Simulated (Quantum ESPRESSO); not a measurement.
# Bands by layer and vacuum level of bilayer T-SnBr2

Wanted: the bands by layer, the work function or ionisation potential, and valence spectra of bilayer T-SnBr2.

Program: Quantum ESPRESSO 7.5. Level of theory: DFT, PBEsol, plane waves, ultrasoft GBRV pseudopotentials, scalar-relativistic, in the first sound run; inputs show where later runs differ. Results are calculated unless marked as measured.

## 1. Set-up

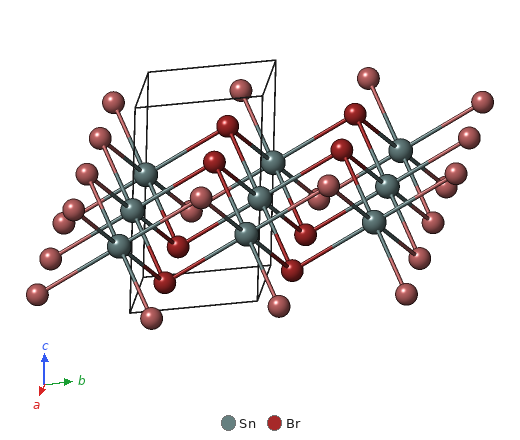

The starting structure, seen slightly off an axis (tin teal, bromine red). 2×2×1 cells are drawn. Some periodic images of atoms are drawn too.

## 2. The crystal that the slab is cut from

The crystal itself, as given and without relaxation, is the reference for what the surface changes.

scf.in

```
&control
  calculation = 'scf'
  prefix = 'pes'
  outdir = './tmp'
  pseudo_dir = './pp'
  tprnfor = .true.
  tstress = .true.
/
&system
  ibrav = 0
  nat = 3
  ntyp = 2
  ecutwfc = 40.0
  ecutrho = 200.0
  occupations = 'smearing'
  nbnd = 18
  smearing = 'fd'
  degauss = 0.00147
/
&electrons
  conv_thr = 1.8e-08
  mixing_beta = 0.5
  electron_maxstep = 120
/
ATOMIC_SPECIES
Sn 118.7100 sn_pbesol_v1.4.uspp.F.UPF
Br 79.9040 br_pbesol_v1.4.uspp.F.UPF
CELL_PARAMETERS angstrom
 4.329809838 0.000000000 0.000000000
 -2.164904919 3.749725313 0.000000000
 0.000000000 0.000000000 6.559905460
ATOMIC_POSITIONS crystal
Sn 0.000000000 0.000000000 0.500000000
Br 0.333333333 0.666666667 0.755003830
Br 0.666666667 0.333333333 0.244996170
K_POINTS automatic
6 6 4 0 0 0
```

Launch:

```bash
OMP_NUM_THREADS=1 mpirun -n 4 pw.x -nk 4 -in scf.in > scf.out
```

Log:

```text
Program PWSCF v.7.5 starts

     This program is part of the open-source Quantum ESPRESSO suite
     for quantum simulation of materials; please cite
         "P. Giannozzi et al., J. Phys.:Condens. Matter 21 395502 (2009);
         "P. Giannozzi et al., J. Phys.:Condens. Matter 29 465901 (2017);
         "P. Giannozzi et al., J. Chem. Phys. 152 154105 (2020);
          URL
     in publications or presentations arising from this work. More details at

     Parallel version (MPI & OpenMP), running on       4 processor cores
     Number of MPI processes:                 4
     Threads/MPI process:                     1

     MPI processes distributed on     1 nodes
     130191 MiB available memory on the printing compute node when the environment starts

     Current dimensions of program PWSCF are:
     Max number of different atomic species (ntypx) = 10
     Max number of k-points (npk) =  40000
     Max angular momentum in pseudopotentials (lmaxx) =  4
     Message from routine setup:
     using ibrav=0 with symmetry is DISCOURAGED, use correct ibrav instead

     K-points division:     npool     =       4
     Subspace diagonalization in iterative solution of the eigenvalue problem:
     a serial algorithm will be used

     G-vector sticks info
     --------------------
     sticks:   dense  smooth     PW     G-vecs:    dense   smooth      PW
     Sum         925     745    211                34303    24589    3969

     Using Slab Decomposition

     bravais-lattice index     =            0
     lattice parameter (alat)  =       8.1822  a.u.
     unit-cell volume          =     718.7245 (a.u.)^3
     number of atoms/cell      =            3
     number of atomic types    =            2
     number of electrons       =        28.00
     number of Kohn-Sham states=           18
     kinetic-energy cutoff     =      40.0000  Ry
     charge density cutoff     =     200.0000  Ry
     scf convergence threshold =      1.8E-08
     mixing beta               =       0.5000
     number of iterations used =            8  plain     mixing
     Exchange-correlation= SLA  PW   PSX  PSC
                           (   1   4  10   8   0   0   0)

     celldm(1)=   8.182155  celldm(2)=   0.000000  celldm(3)=   0.000000
     celldm(4)=   0.000000  celldm(5)=   0.000000  celldm(6)=   0.000000

     crystal axes: (cart. coord. in units of alat)
               a(1) = (   1.000000   0.000000   0.000000 )
               a(2) = (  -0.500000   0.866025   0.000000 )
               a(3) = (   0.000000   0.000000   1.515056 )

     reciprocal axes: (cart. coord. in units 2 pi/alat)
               b(1) = (  1.000000  0.577350 -0.000000 )
               b(2) = (  0.000000  1.154701  0.000000 )
               b(3) = (  0.000000 -0.000000  0.660041 )

     PseudoPot. # 1 for Sn read from file:
     ./pp/sn_pbesol_v1.4.uspp.F.UPF
     Pseudo is Ultrasoft + core correction, Zval = 14.0
     Generated by new atomic code, or converted to UPF format
     Using radial grid of  891 points,  6 beta functions with:
                l(1) =   0
                l(2) =   0
                l(3) =   1
                l(4) =   1
                l(5) =   2
                l(6) =   2
     Q(r) pseudized with  8 coefficients,  rinner =    1.350   1.350   1.350
                                                       1.350   1.350

     PseudoPot. # 2 for Br read from file:
     ./pp/br_pbesol_v1.4.uspp.F.UPF
     Pseudo is Ultrasoft + core correction, Zval =  7.0
     Generated by new atomic code, or converted to UPF format
     Using radial grid of  879 points,  6 beta functions with:
                l(1) =   0
                l(2) =   0
                l(3) =   1
                l(4) =   1
                l(5) =   2
                l(6) =   2
     Q(r) pseudized with  8 coefficients,  rinner =    1.200   1.200   1.200
                                                       1.200   1.200

     atomic species   valence    mass     pseudopotential
     Sn               14.00   118.71000     Sn( 1.00)
     Br                7.00    79.90400     Br( 1.00)

     12 Sym. Ops., with inversion, found

   Cartesian axes

     site n.     atom                  positions (alat units)
         1        Sn     tau(   1) = (   0.0000000   0.0000000   0.7575281  )
         2        Br     tau(   2) = (  -0.0000000   0.5773503   1.1438733  )
         3        Br     tau(   3) = (   0.5000000   0.2886751   0.3711830  )

     number of k points=    24  Fermi-Dirac smearing, width (Ry)=  0.0015
                       cart. coord. in units 2pi/alat
        k(    1) = (   0.0000000   0.0000000   0.0000000), wk =   0.0138889
        k(    2) = (   0.0000000   0.0000000   0.1650104), wk =   0.0277778
        k(    3) = (   0.0000000   0.0000000  -0.3300207), wk =   0.0138889
        k(    4) = (   0.0000000   0.1924501   0.0000000), wk =   0.0833333
        k(    5) = (   0.0000000   0.1924501   0.1650104), wk =   0.0833333
        k(    6) = (   0.0000000   0.1924501  -0.3300207), wk =   0.0833333
        k(    7) = (   0.0000000   0.3849002   0.0000000), wk =   0.0833333
        k(    8) = (   0.0000000   0.3849002   0.1650104), wk =   0.0833333
        k(    9) = (   0.0000000   0.3849002  -0.3300207), wk =   0.0833333
        k(   10) = (   0.0000000  -0.5773503   0.0000000), wk =   0.0416667
        k(   11) = (   0.0000000  -0.5773503   0.1650104), wk =   0.0833333
        k(   12) = (   0.0000000  -0.5773503  -0.3300207), wk =   0.0416667
        k(   13) = (   0.1666667   0.2886751   0.0000000), wk =   0.0833333
        k(   14) = (   0.1666667   0.2886751   0.1650104), wk =   0.1666667
        k(   15) = (   0.1666667   0.2886751  -0.3300207), wk =   0.0833333
        k(   16) = (   0.1666667   0.4811252   0.0000000), wk =   0.1666667
        k(   17) = (   0.1666667   0.4811252   0.1650104), wk =   0.1666667
        k(   18) = (   0.1666667   0.4811252  -0.3300207), wk =   0.1666667
        k(   19) = (   0.3333333   0.5773503   0.0000000), wk =   0.0277778
        k(   20) = (   0.3333333   0.5773503   0.1650104), wk =   0.0555556
        k(   21) = (   0.3333333   0.5773503  -0.3300207), wk =   0.0277778
        k(   22) = (   0.0000000   0.1924501  -0.1650104), wk =   0.0833333
        k(   23) = (   0.0000000   0.3849002  -0.1650104), wk =   0.0833333
        k(   24) = (  -0.1666667   0.4811252  -0.1650104), wk =   0.1666667

     Dense  grid:    34303 G-vectors     FFT dimensions: (  40,  40,  60)

     Smooth grid:    24589 G-vectors     FFT dimensions: (  36,  36,  50)

     Estimated max dynamical RAM per process >      59.03 MB

[...]
Davidson diagonalization with overlap
     ethr =  3.62E-07,  avg # of iterations =  4.0

     total cpu time spent up to now is        4.2 secs

     total energy              =    -240.09381839 Ry
     estimated scf accuracy    <       0.00000162 Ry

     iteration #  7     ecut=    40.00 Ry     beta= 0.50
     Davidson diagonalization with overlap
     ethr =  5.78E-09,  avg # of iterations = 11.0

     total cpu time spent up to now is        5.0 secs

     total energy              =    -240.09382645 Ry
     estimated scf accuracy    <       0.00000356 Ry

     iteration #  8     ecut=    40.00 Ry     beta= 0.50
     Davidson diagonalization with overlap
     ethr =  5.78E-09,  avg # of iterations =  2.0

     total cpu time spent up to now is        5.4 secs

     total energy              =    -240.09382637 Ry
     estimated scf accuracy    <       0.00000056 Ry

     iteration #  9     ecut=    40.00 Ry     beta= 0.50
     Davidson diagonalization with overlap
     ethr =  1.99E-09,  avg # of iterations =  5.8

     total cpu time spent up to now is        5.8 secs

     total energy              =    -240.09382669 Ry
     estimated scf accuracy    <       0.00000062 Ry

     iteration # 10     ecut=    40.00 Ry     beta= 0.50
     Davidson diagonalization with overlap
     ethr =  1.99E-09,  avg # of iterations =  2.0

     total cpu time spent up to now is        6.2 secs

     total energy              =    -240.09382677 Ry
     estimated scf accuracy    <       0.00000003 Ry

     iteration # 11     ecut=    40.00 Ry     beta= 0.50
     Davidson diagonalization with overlap
     ethr =  1.07E-10,  avg # of iterations =  7.7

     total cpu time spent up to now is        6.8 secs

     total energy              =    -240.09382681 Ry
     estimated scf accuracy    <       0.00000003 Ry

     iteration # 12     ecut=    40.00 Ry     beta= 0.50
     Davidson diagonalization with overlap
     ethr =  1.07E-10,  avg # of iterations =  2.0

     total cpu time spent up to now is        7.1 secs

     End of self-consistent calculation

          k = 0.0000 0.0000 0.0000 (  3043 PWs)   bands (ev):

   -17.6102 -17.6051 -17.6051 -17.6006 -17.6006 -11.2656 -10.8187  -3.0037
     1.3643   1.3643   1.3987   1.3987   1.7658   1.9768   5.2044   6.6413
     6.6413   9.8514

          k = 0.0000 0.0000 0.1650 (  3097 PWs)   bands (ev):

   -17.6102 -17.6051 -17.6051 -17.6006 -17.6006 -11.2212 -10.8715  -2.9358
     1.1867   1.3052   1.3052   1.4681   1.4681   2.5816   5.0809   6.5783
     6.5783  10.1591

          k = 0.0000 0.0000-0.3300 (  3096 PWs)   bands (ev):

   -17.6101 -17.6051 -17.6051 -17.6006 -17.6006 -11.1570 -10.9442  -2.8643
     0.8966   1.2775   1.2775   1.5061   1.5061   2.9112   4.9407   6.5175
     6.5175  10.5329

          k = 0.0000 0.1925 0.0000 (  3076 PWs)   bands (ev):

   -17.6098 -17.6079 -17.6044 -17.6010 -17.5987 -11.1892 -10.7877  -3.0273
     0.4357   0.9582   0.9696   1.5746   1.7542   2.7222   5.7210   6.2869
     6.8174  10.1173

          k = 0.0000 0.1925 0.1650 (  3064 PWs)   bands (ev):

   -17.6098 -17.6079 -17.6044 -17.6009 -17.5987 -11.1487 -10.8345  -3.0017
     0.6494   0.9242   1.0518   1.4252   1.4719   2.7322   5.7741   6.4728
     6.8679  10.1640

          k = 0.0000 0.1925-0.3300 (  3072 PWs)   bands (ev):

   -17.6098 -17.6079 -17.6044 -17.6010 -17.5987 -11.0907 -10.8990  -2.9604
     0.5951   1.0522   1.0669   1.1806   1.4793   2.8735   5.6136   6.6732
     6.7825  10.0741

          k = 0.0000 0.3849 0.0000 (  3078 PWs)   bands (ev):

   -17.6177 -17.6066 -17.6047 -17.5998 -17.5930 -11.0125 -10.7411  -3.1610
    -0.2294   0.4162   0.5712   1.5128   1.5714   2.8031   5.7841   7.0358
     7.1920   9.0792

          k = 0.0000 0.3849 0.1650 (  3062 PWs)   bands (ev):

   -17.6177 -17.6066 -17.6047 -17.5998 -17.5930 -10.9836 -10.7718  -3.1925
    -0.1172   0.5837   0.6501   1.3386   1.4502   2.5151   6.1081   7.1757
     7.3576   9.5281

          k = 0.0000 0.3849-0.3300 (  3070 PWs)   bands (ev):

[...]
7.1970   9.4822

          k = 0.0000-0.5774 0.0000 (  3082 PWs)   bands (ev):

[...]
7.7057   8.7020

          k = 0.0000-0.5774 0.1650 (  3088 PWs)   bands (ev):

[...]
7.4412   9.0065

          k = 0.0000-0.5774-0.3300 (  3068 PWs)   bands (ev):

[...]
7.3482   9.3369

          k = 0.1667 0.2887 0.0000 (  3072 PWs)   bands (ev):

[...]
7.1287   9.7113

          k = 0.1667 0.2887 0.1650 (  3071 PWs)   bands (ev):

[...]
7.1829   9.6780

          k = 0.1667 0.2887-0.3300 (  3072 PWs)   bands (ev):

[...]
7.1866   9.8159

          k = 0.1667 0.4811 0.0000 (  3068 PWs)   bands (ev):

[...]
7.5218   9.2207

          k = 0.1667 0.4811 0.1650 (  3071 PWs)   bands (ev):

[...]
7.5067   9.6348

          k = 0.1667 0.4811-0.3300 (  3066 PWs)   bands (ev):

[...]
7.2869   9.8849

          k = 0.3333 0.5774 0.0000 (  3084 PWs)   bands (ev):

[...]
7.5375   9.9422

          k = 0.3333 0.5774 0.1650 (  3075 PWs)   bands (ev):

[...]
7.4658  10.2619

          k = 0.3333 0.5774-0.3300 (  3060 PWs)   bands (ev):

   -17.6134 -17.6134 -17.6027 -17.5963 -17.5963 -10.7878 -10.7878  -3.2511
    -0.3880  -0.3880   0.0172   1.6109   1.6109   3.1127   6.5843   6.5843
     7.3917  11.2025

          k = 0.0000 0.1925-0.1650 (  3064 PWs)   bands (ev):

   -17.6098 -17.6079 -17.6044 -17.6010 -17.5987 -11.1490 -10.8343  -2.9865
     0.4149   0.9547   0.9707   1.5816   1.5983   2.8916   5.5383   6.5042
     6.7333   9.8653

          k = 0.0000 0.3849-0.1650 (  3062 PWs)   bands (ev):

   -17.6177 -17.6066 -17.6047 -17.5998 -17.5930 -10.9849 -10.7708  -3.1451
    -0.4291   0.5543   0.6143   1.5077   1.6194   2.8555   5.7227   7.0387
     7.0584   9.0803

          k =-0.1667 0.4811-0.1650 (  3071 PWs)   bands (ev):

   -17.6183 -17.6074 -17.6049 -17.5991 -17.5922 -10.8810 -10.7562  -3.2429
    -0.4984   0.1780   0.4666   1.1938   1.5609   2.8620   6.2672   7.0594
     7.3479   9.3807

     the Fermi energy is     4.0964 ev

!    total energy              =    -240.09382682 Ry
     estimated scf accuracy    <          2.6E-09 Ry
     smearing contrib. (-TS)   =       0.00000000 Ry
     internal energy E=F+TS    =    -240.09382682 Ry

     The total energy is F=E-TS. E is the sum of the following terms:
     one-electron contribution =    -108.81507113 Ry
     hartree contribution      =      67.34115516 Ry
     xc contribution           =     -81.76587197 Ry
     ewald contribution        =    -116.85403887 Ry

     convergence has been achieved in  12 iterations

     Forces acting on atoms (cartesian axes, Ry/au):

     atom    1 type  1   force =     0.00000000   -0.00000000    0.00000000
     atom    2 type  2   force =    -0.00000000   -0.00000000   -0.00537936
     atom    3 type  2   force =     0.00000000    0.00000000    0.00537936

     Total force =     0.007608     Total SCF correction =     0.000143

     Computing stress (Cartesian axis) and pressure

          total   stress  (Ry/bohr**3)                   (kbar)     P=       -8.98
  -0.00006431   0.00000000   0.00000000           -9.46        0.00        0.00
   0.00000000  -0.00006431   0.00000000            0.00       -9.46        0.00
   0.00000000   0.00000000  -0.00005461            0.00        0.00       -8.03

     XML data file, charge density, pseudopotentials, collected wavefunctions

     Called by init_run:

     Called by electrons:

     Called by c_bands:

     Called by *egterg:

     Called by h_psi:
                                        0.00s GPU  (     514 calls)

     General routines

     Parallel routines

=------------------------------------------------------------------------------=
   JOB DONE.
=------------------------------------------------------------------------------=
```

The job ended after 8.4 s (4 MPI ranks of AMD EPYC 9R14 (Zen 4), shared host; 32 s of CPU time).

This step gave:

| Property | Result |
| --- | --- |
| free energy | -3266.6429 eV |
| Fermi energy | 4.096 eV |
| pressure | -0.898 GPa |
| gap on the k-mesh | 1.828 eV |

At this level the gap is 1.83 eV on the k-mesh of the self-consistent run, which can miss the band edges.

(Part 1 of 8 ends here.)

[Logs are printed without paths, hosts, clocks, repeated set-up lines and the standing remarks that a program may print on its own settings, such as how far it seeks lower states.]

[Hosts, paths, dates, database ids (printed as entryN), source tags and the programs' standing remarks are cut or masked in the printed files.]

[Maps of the electrostatic potential energy from the unnamed code leave out the sawtooth potential of an applied field or a dipole correction, so their vacuum need not be flat; work functions include it.]
